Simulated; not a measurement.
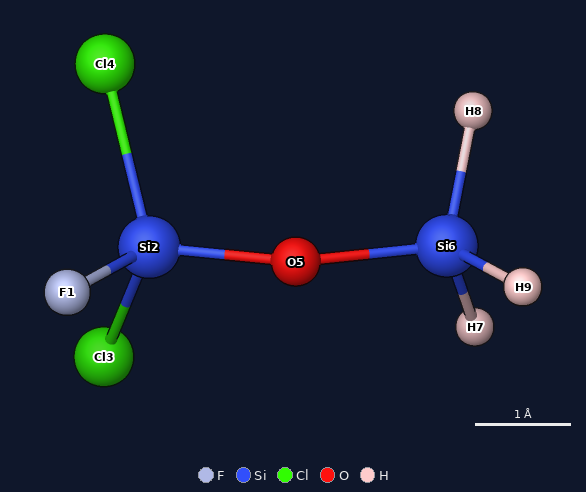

Fig. 1: The starting structure (ball-and-stick view, seen at a tilt; atoms are numbered from 1 in the order of the input). Bond lengths as drawn: Cl–Si 2.02 Å, F–Si 1.57 Å, H–Si 1.48 Å and O–Si 1.59 to 1.65 Å.

**Run report: Si2H3Cl2OF, molecular dynamics (part 1 of 2)**

The run: molecular dynamics of Si2H3Cl2OF, SMILES F[Si](Cl)(Cl)O[SiH3]. Method and program: RKS r2SCAN-d3bj/def2-SVP.

The geometry comes from this level: PBE0-D4/def2-TZVP. Figures and captions count atoms from 1; the log counts them from 0 in places.

**Input**
```yaml
crystal:
  periodic: [false, false, false]
  atoms:
    - {symbol: F, position_ang: [-1.734948, -2.097181, -0.483232]}
    - {symbol: Si, position_ang: [-0.776180, -0.926388, -0.916768]}
    - {symbol: Cl, position_ang: [0.688901, -1.708566, -2.069279]}
    - {symbol: Cl, position_ang: [-1.856011, 0.406352, -1.986639]}
    - {symbol: O, position_ang: [-0.173777, -0.252783, 0.396788]}
    - {symbol: Si, position_ang: [0.781633, 0.889930, 1.104142]}
    - {symbol: H, position_ang: [2.185516, 0.683723, 0.675098]}
    - {symbol: H, position_ang: [0.316236, 2.236253, 0.693657]}
    - {symbol: H, position_ang: [0.657231, 0.722461, 2.569132]}
basis:
  gaussian: {orbitals: def2-SVP}
hamiltonian: {xc: {name: r2SCAN}, dispersion: d3bj}
md: {timestep: 1 fs, n_steps: 30, ensemble: nve, temperature: 700, initial_velocities: maxwell_boltzmann, seed: 874}
```

Machine: 4 threads of Arm Neoverse V1, 23 GiB of memory available, shared host.

Launch command:
```bash
dft run in.yaml --threads 4 --pin off --events-out ev --progress --plain --max-ram 10444MiB
```

**Log**
```
Warning: the engine holds no damping parameters fitted to this dispersion correction and functional, so the run takes those fitted to r2scan beside the three-body term, which d3bj leaves out (hamiltonian.dispersion, under Limitations)
Functional definition: r2SCAN
  name "r2SCAN"
  cite "Furness, Kaplan, Ning, Perdew & Sun, J. Phys. Chem. Lett. 11, 8208 (2020) doi:10.1021/acs.jpclett.0c02405"
  cite "Furness, Kaplan, Ning, Perdew & Sun, J. Phys. Chem. Lett. 11, 9248 (2020) doi:10.1021/acs.jpclett.0c03077"
  parent r2scan
  parameter k0 = 0.174
  parameter k1 = 0.065
  parameter a1 = 4.9479
  exchange = r2scan_x(k0 = k0, k1 = k1, a1 = a1)
  correlation = r2scan_c
1247 factors; their error is unknown
mean field evaluation 1: about -45593.1027 eV, gradient 5.7e1 eV
mean field evaluation 2: about -45577.7630 eV, gradient 1.1e2 eV
mean field evaluation 4: about -45598.4321 eV, gradient 5.8e0 eV
mean field evaluation 8: about -45598.4898 eV, gradient 9.3e-2 eV
mean field evaluation 16: about -45598.3927 eV, gradient 3.9e-5 eV
mean field -45598.39267370 eV, -1675.7100230579 hartree, gradient 3.9e-5 eV, S^2 0.000000; 0 other end points of the search recorded, 0 dependent functions left out
the calculation of the forces begins
reference -45598.39268312 eV, -1675.7100234040 hartree; 41, 41 occupied and 74, 74 virtual orbitals, 1247 factors
md step     0: t =     0.00 fs  T =   700.0 K  F+E_penalty+E_count = -45598.47179880 eV  E_kin = 0.633374 eV  conserved = -45597.83842480 eV  (26 SCF iters)
these checks for a lower state are left out or cut short: starts, cluster_reference, orbital_swaps, neighbouring_geometries, increment
1247 factors; their error is unknown
mean field -45598.36158275 eV, -1675.7088804864 hartree, gradient 1.4e-5 eV, S^2 0.000000; 0 other end points of the search recorded, 0 dependent functions left out
the calculation of the forces begins
reference -45598.36159221 eV, -1675.7088808340 hartree; 41, 41 occupied and 74, 74 virtual orbitals, 1247 factors
md step     1: t =     1.00 fs  T =   666.0 K  F+E_penalty+E_count = -45598.44055214 eV  E_kin = 0.602574 eV  conserved = -45597.83797780 eV  (30 SCF iters)
[... from here on the SCF iterations and repeated set-up lines of each step are left out, up to the last step ...]
md step     2: t =     2.00 fs  T =   594.8 K  F+E_penalty+E_count = -45598.37511838 eV  E_kin = 0.538150 eV  conserved = -45597.83696798 eV  (30 SCF iters)
md step     3: t =     3.00 fs  T =   503.3 K  F+E_penalty+E_count = -45598.29120646 eV  E_kin = 0.455359 eV  conserved = -45597.83584722 eV  (31 SCF iters)
md step     4: t =     4.00 fs  T =   410.9 K  F+E_penalty+E_count = -45598.20670716 eV  E_kin = 0.371795 eV  conserved = -45597.83491238 eV  (31 SCF iters)
md step     5: t =     5.00 fs  T =   334.2 K  F+E_penalty+E_count = -45598.13673163 eV  E_kin = 0.302426 eV  conserved = -45597.83430567 eV  (31 SCF iters)
md step     6: t =     6.00 fs  T =   284.1 K  F+E_penalty+E_count = -45598.09110428 eV  E_kin = 0.257015 eV  conserved = -45597.83408930 eV  (30 SCF iters)
md step     7: t =     7.00 fs  T =   264.3 K  F+E_penalty+E_count = -45598.07337287 eV  E_kin = 0.239130 eV  conserved = -45597.83424302 eV  (30 SCF iters)
md step     8: t =     8.00 fs  T =   272.7 K  F+E_penalty+E_count = -45598.08132535 eV  E_kin = 0.246722 eV  conserved = -45597.83460371 eV  (30 SCF iters)
md step     9: t =     9.00 fs  T =   303.6 K  F+E_penalty+E_count = -45598.10963182 eV  E_kin = 0.274722 eV  conserved = -45597.83491027 eV  (31 SCF iters)
md step    10: t =    10.00 fs  T =   352.2 K  F+E_penalty+E_count = -45598.15369235 eV  E_kin = 0.318671 eV  conserved = -45597.83502185 eV  (30 SCF iters)
md step    11: t =    11.00 fs  T =   415.9 K  F+E_penalty+E_count = -45598.21142238 eV  E_kin = 0.376283 eV  conserved = -45597.83513975 eV  (30 SCF iters)
md step    12: t =    12.00 fs  T =   491.2 K  F+E_penalty+E_count = -45598.28012485 eV  E_kin = 0.444467 eV  conserved = -45597.83565817 eV  (31 SCF iters)
md step    13: t =    13.00 fs  T =   568.5 K  F+E_penalty+E_count = -45598.35101067 eV  E_kin = 0.514377 eV  conserved = -45597.83663391 eV  (31 SCF iters)
md step    14: t =    14.00 fs  T =   631.3 K  F+E_penalty+E_count = -45598.40874692 eV  E_kin = 0.571178 eV  conserved = -45597.83756878 eV  (30 SCF iters)
md step    15: t =    15.00 fs  T =   664.1 K  F+E_penalty+E_count = -45598.43878801 eV  E_kin = 0.600893 eV  conserved = -45597.83789514 eV  (30 SCF iters)
md step    16: t =    16.00 fs  T =   661.0 K  F+E_penalty+E_count = -45598.43562883 eV  E_kin = 0.598087 eV  conserved = -45597.83754202 eV  (30 SCF iters)
md step    17: t =    17.00 fs  T =   627.1 K  F+E_penalty+E_count = -45598.40422474 eV  E_kin = 0.567383 eV  conserved = -45597.83684135 eV  (29 SCF iters)
md step    18: t =    18.00 fs  T =   573.7 K  F+E_penalty+E_count = -45598.35526085 eV  E_kin = 0.519111 eV  conserved = -45597.83614946 eV  (30 SCF iters)
md step    19: t =    19.00 fs  T =   512.8 K  F+E_penalty+E_count = -45598.29964550 eV  E_kin = 0.463997 eV  conserved = -45597.83564828 eV  (30 SCF iters)
md step    20: t =    20.00 fs  T =   453.1 K  F+E_penalty+E_count = -45598.24536830 eV  E_kin = 0.409970 eV  conserved = -45597.83539799 eV  (30 SCF iters)
md step    21: t =    21.00 fs  T =   398.9 K  F+E_penalty+E_count = -45598.19637125 eV  E_kin = 0.360974 eV  conserved = -45597.83539769 eV  (31 SCF iters)
md step    22: t =    22.00 fs  T =   350.4 K  F+E_penalty+E_count = -45598.15263833 eV  E_kin = 0.317086 eV  conserved = -45597.83555268 eV  (31 SCF iters)
md step    23: t =    23.00 fs  T =   305.3 K  F+E_penalty+E_count = -45598.11187527 eV  E_kin = 0.276246 eV  conserved = -45597.83562893 eV  (30 SCF iters)
md step    24: t =    24.00 fs  T =   262.9 K  F+E_penalty+E_count = -45598.07324763 eV  E_kin = 0.237903 eV  conserved = -45597.83534422 eV  (31 SCF iters)
md step    25: t =    25.00 fs  T =   228.6 K  F+E_penalty+E_count = -45598.04152724 eV  E_kin = 0.206871 eV  conserved = -45597.83465623 eV  (30 SCF iters)
md step    26: t =    26.00 fs  T =   213.6 K  F+E_penalty+E_count = -45598.02731303 eV  E_kin = 0.193314 eV  conserved = -45597.83399908 eV  (31 SCF iters)
md step    27: t =    27.00 fs  T =   228.1 K  F+E_penalty+E_count = -45598.04036264 eV  E_kin = 0.206376 eV  conserved = -45597.83398645 eV  (32 SCF iters)
md step    28: t =    28.00 fs  T =   271.9 K  F+E_penalty+E_count = -45598.08075249 eV  E_kin = 0.246045 eV  conserved = -45597.83470709 eV  (31 SCF iters)
md step    29: t =    29.00 fs  T =   333.8 K  F+E_penalty+E_count = -45598.13761604 eV  E_kin = 0.302010 eV  conserved = -45597.83560653 eV  (31 SCF iters)
these checks for a lower state are left out or cut short: starts, cluster_reference, orbital_swaps, neighbouring_geometries, increment
1247 factors; their error is unknown
mean field -45598.12029235 eV, -1675.7000132278 hartree, gradient 1.8e-5 eV, S^2 0.000000; 0 other end points of the search recorded, 0 dependent functions left out
the calculation of the forces begins
reference -45598.12030165 eV, -1675.7000135694 hartree; 41, 41 occupied and 74, 74 virtual orbitals, 1247 factors
1247 factors; their error is unknown
mean field evaluation 256: about -45598.2174 eV, gradient 1.4e-1 eV
mean field -45598.12029235 eV, -1675.7000132278 hartree, gradient 1.7e-5 eV, S^2 0.000000; 1 other end points of the search recorded, 0 dependent functions left out
the calculation of the forces begins
reference -45598.12030165 eV, -1675.7000135694 hartree; 41, 41 occupied and 74, 74 virtual orbitals, 1247 factors
md step    30: t =    30.00 fs  T =   398.8 K  F+E_penalty+E_count = -45598.19704099 eV  E_kin = 0.360873 eV  conserved = -45597.83616804 eV  (29 SCF iters)
```

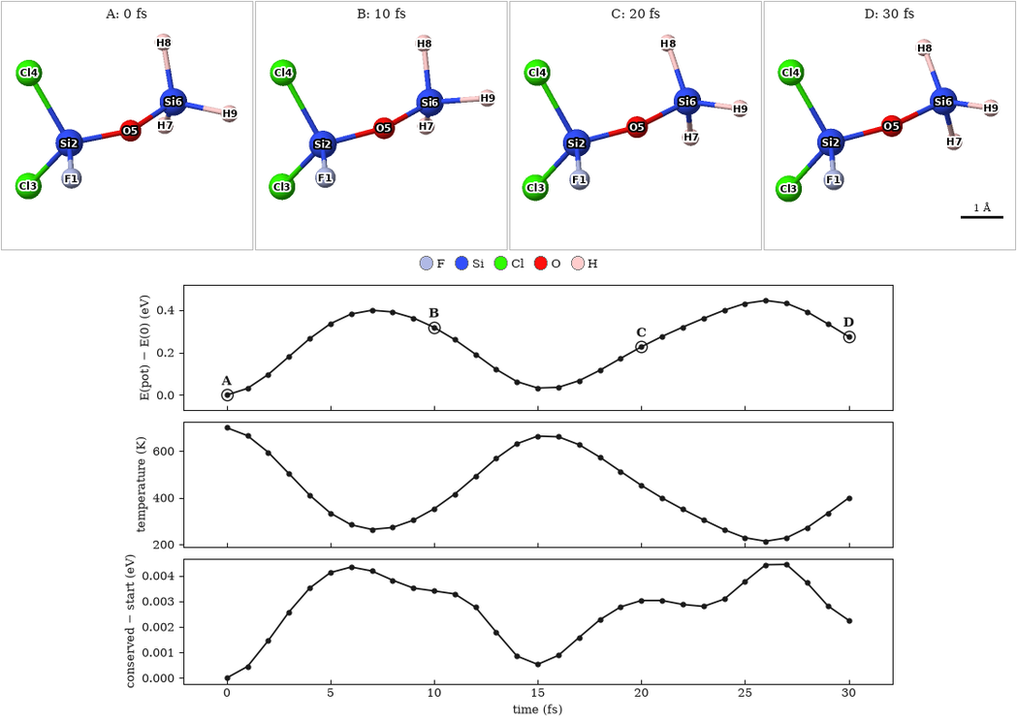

Fig. 2: Frames of the molecular dynamics (ball-and-stick, seen at a tilt) above the curves, on which the letters mark them. The trajectory kept here has 31 frames over 30 fs. The temperature starts at 700 K, ranges from 214 to 700 K and averages 405 K over the second half. The potential energy ends 0.275 eV above its first value. The conserved quantity stays within 0.0044 eV. After an unweighted best fit of the last frame on the first, the root-mean-square displacement is 0.28 Å, and H7 has moved furthest (0.47 Å).

```
Total energy: -45598.19705028 eV, -1675.7028340299 hartree
Atom 0 at    -1.786842    -2.161231    -0.471472 Å, force     1.592903     1.821842    -0.550146 eV/Å
Atom 1 at    -0.762384    -0.910609    -0.959173 Å, force    -0.533811    -1.300194     1.236490 eV/Å
Atom 2 at     0.706459    -1.777334    -2.134284 Å, force    -0.501183     0.312641     0.363051 eV/Å
Atom 3 at    -1.922556     0.393922    -1.994414 Å, force    -0.052682     0.035631    -0.232265 eV/Å
Atom 4 at    -0.112739    -0.116192     0.316861 Å, force    -0.095300    -0.357549    -0.528273 eV/Å
Atom 5 at     0.826217     0.952116     1.256133 Å, force    -0.243942    -1.562278    -1.014080 eV/Å
Atom 6 at     2.186766     0.364908     1.373975 Å, force     0.221336     0.217995    -0.214786 eV/Å
Atom 7 at     0.811177     2.246077     0.530927 Å, force    -0.017737     0.217229     0.352625 eV/Å
Atom 8 at     0.266533     0.754016     2.586233 Å, force    -0.369584     0.614683     0.587385 eV/Å
Dipole moment:     0.301049     0.452922     0.265896 e Å
```

**Trajectory as extended XYZ (Å, eV, eV/Å), 31 frames, from step=0 to step=30**
```
9
Properties=species:S:1:pos:R:3:forces:R:3 step=0 time_fs=0.0 energy=-45598.47180 temperature=700.0
F    -1.7349   -2.0972   -0.4832   -0.7360  -0.8980   0.3100
Si   -0.7762   -0.9264   -0.9168    0.2286   0.2985  -0.6415
Cl    0.6889   -1.7086   -2.0693    0.3045  -0.1461  -0.2308
Cl   -1.8560    0.4064   -1.9866   -0.2078   0.2800  -0.2138
O    -0.1738   -0.2528    0.3968   -0.0632  -0.0975   0.3748
Si    0.7816    0.8899    1.1041    0.3501   0.4136   0.3414
H     2.1855    0.6837    0.6751    0.1388  -0.0022  -0.0327
H     0.3162    2.2363    0.6937   -0.0291   0.1361  -0.0319
H     0.6572    0.7225    2.5691    0.0141   0.0155   0.1246
9
Properties=species:S:1:pos:R:3:forces:R:3 step=1 time_fs=1.0 energy=-45598.44055 temperature=666.0
F    -1.7297   -2.0898   -0.4869   -1.1661  -1.4442   0.5398
Si   -0.7786   -0.9345   -0.9169    0.7074   1.0775  -0.7360
Cl    0.6882   -1.7101   -2.0705    0.3078  -0.1586  -0.2238
Cl   -1.8583    0.4061   -1.9865   -0.1582   0.2068  -0.1676
O    -0.1707   -0.2440    0.3938   -0.2132  -0.3247   0.1767
Si    0.7824    0.8870    1.1089    0.5060   1.0557   0.0980
H     2.2020    0.6903    0.6835   -0.0906  -0.0247   0.0592
H     0.3270    2.2656    0.7132    0.0757  -0.2361  -0.0377
H     0.6323    0.7785    2.5680    0.0313  -0.1517   0.2914
9
Properties=species:S:1:pos:R:3:forces:R:3 step=2 time_fs=2.0 energy=-45598.37512 temperature=594.8
F    -1.7251   -2.0831   -0.4904   -1.5980  -1.9872   0.7695
Si   -0.7807   -0.9422   -0.9172    1.1869   1.8484  -0.8342
Cl    0.6876   -1.7116   -2.0718    0.3111  -0.1704  -0.2172
Cl   -1.8605    0.4058   -1.9864   -0.1106   0.1365  -0.1242
O    -0.1677   -0.2355    0.3908   -0.3554  -0.5423  -0.0116
Si    0.7833    0.8844    1.1136    0.6537   1.6098  -0.0246
H     2.2177    0.6967    0.6925   -0.2937  -0.0505   0.1410
H     0.3386    2.2927    0.7324    0.1542  -0.5443  -0.0668
H     0.6078    0.8331    2.5697    0.0518  -0.3000   0.3681
9
Properties=species:S:1:pos:R:3:forces:R:3 step=3 time_fs=3.0 energy=-45598.29121 temperature=503.3
F    -1.7213   -2.0775   -0.4934   -2.0032  -2.4924   0.9851
Si   -0.7824   -0.9493   -0.9179    1.6346   2.5689  -0.9264
Cl    0.6870   -1.7132   -2.0732    0.3152  -0.1817  -0.2122
Cl   -1.8629    0.4056   -1.9863   -0.0663   0.0711  -0.0855
O    -0.1649   -0.2272    0.3879   -0.4810  -0.7386  -0.1804
Si    0.7844    0.8824    1.1184    0.7604   2.0447  -0.0025
H     2.2305    0.7026    0.7028   -0.4403  -0.0816   0.2036
H     0.3516    2.3145    0.7509    0.1994  -0.7571  -0.1194
H     0.5837    0.8848    2.5749    0.0812  -0.4333   0.3377
9
Properties=species:S:1:pos:R:3:forces:R:3 step=4 time_fs=4.0 energy=-45598.20671 temperature=410.9
F    -1.7185   -2.0731   -0.4959   -2.3466  -2.9180   1.1695
Si   -0.7836   -0.9556   -0.9188    2.0121   3.1906  -0.9980
Cl    0.6865   -1.7148   -2.0746    0.3211  -0.1930  -0.2100
Cl   -1.8652    0.4054   -1.9863   -0.0265   0.0125  -0.0530
O    -0.1625   -0.2194    0.3849   -0.5816  -0.9026  -0.3215
Si    0.7858    0.8811    1.1232    0.8017   2.3485   0.1443
H     2.2391    0.7077    0.7151   -0.5128  -0.1183   0.2425
H     0.3665    2.3292    0.7683    0.2114  -0.8629  -0.1908
H     0.5603    0.9324    2.5833    0.1213  -0.5569   0.2171
9
Properties=species:S:1:pos:R:3:forces:R:3 step=5 time_fs=5.0 energy=-45598.13673 temperature=334.2
F    -1.7169   -2.0702   -0.4979   -2.5928  -3.2227   1.3059
Si   -0.7841   -0.9607   -0.9201    2.2815   3.6676  -1.0341
Cl    0.6862   -1.7165   -2.0761    0.3295  -0.2046  -0.2115
Cl   -1.8675    0.4052   -1.9862    0.0079  -0.0380  -0.0279
O    -0.1603   -0.2122    0.3817   -0.6500  -1.0252  -0.4280
Si    0.7874    0.8806    1.1280    0.7659   2.5149   0.3672
H     2.2429    0.7117    0.7297   -0.5033  -0.1602   0.2564
H     0.3834    2.3355    0.7839    0.1929  -0.8602  -0.2750
H     0.5382    0.9746    2.5939    0.1684  -0.6717   0.0471
9
Properties=species:S:1:pos:R:3:forces:R:3 step=6 time_fs=6.0 energy=-45598.09110 temperature=284.1
F    -1.7166   -2.0689   -0.4992   -2.7135  -3.3751   1.3807
Si   -0.7837   -0.9645   -0.9218    2.4130   3.9647  -1.0223
Cl    0.6859   -1.7183   -2.0776    0.3408  -0.2165  -0.2174
Cl   -1.8699    0.4051   -1.9862    0.0365  -0.0795  -0.0108
O    -0.1586   -0.2056    0.3782   -0.6807  -1.1002  -0.4945
Si    0.7894    0.8810    1.1329    0.6535   2.5367   0.6109
H     2.2418    0.7141    0.7467   -0.4121  -0.2065   0.2467
H     0.4022    2.3337    0.7968    0.1473  -0.7510  -0.3672
H     0.5176    1.0104    2.6048    0.2152  -0.7727  -0.1262
9
Properties=species:S:1:pos:R:3:forces:R:3 step=7 time_fs=7.0 energy=-45598.07337 temperature=264.3
F    -1.7177   -2.0693   -0.4997   -2.6929  -3.3584   1.3865
Si   -0.7826   -0.9670   -0.9238    2.3901   4.0632  -0.9560
Cl    0.6857   -1.7201   -2.0792    0.3551  -0.2288  -0.2277
Cl   -1.8722    0.4048   -1.9862    0.0589  -0.1116  -0.0017
O    -0.1573   -0.1996    0.3744   -0.6710  -1.1244  -0.5177
Si    0.7915    0.8822    1.1381    0.4754   2.4092   0.8291
H     2.2367    0.7146    0.7661   -0.2483  -0.2563   0.2175
H     0.4224    2.3246    0.8062    0.0792  -0.5408  -0.4633
H     0.4992    1.0389    2.6146    0.2537  -0.8521  -0.2666
9
Properties=species:S:1:pos:R:3:forces:R:3 step=8 time_fs=8.0 energy=-45598.08132 temperature=272.7
F    -1.7202   -2.0715   -0.4996   -2.5308  -3.1745   1.3232
Si   -0.7807   -0.9681   -0.9262    2.2128   3.9636  -0.8366
Cl    0.6856   -1.7220   -2.0808    0.3718  -0.2412  -0.2420
Cl   -1.8745    0.4046   -1.9861    0.0754  -0.1344  -0.0005
O    -0.1564   -0.1943    0.3703   -0.6212  -1.0982  -0.4964
Si    0.7938    0.8843    1.1435    0.2524   2.1390   0.9887
H     2.2293    0.7126    0.7876   -0.0328  -0.3072   0.1754
H     0.4433    2.3104    0.8112   -0.0049  -0.2447  -0.5590
H     0.4831    1.0591    2.6218    0.2773  -0.9026  -0.3528
```

Time and hardware: the run behind this (9 atoms in its input) took 87 s of wall time on 4 threads of Arm Neoverse V1. The machine was shared, so the time is rough. The program was a development build.
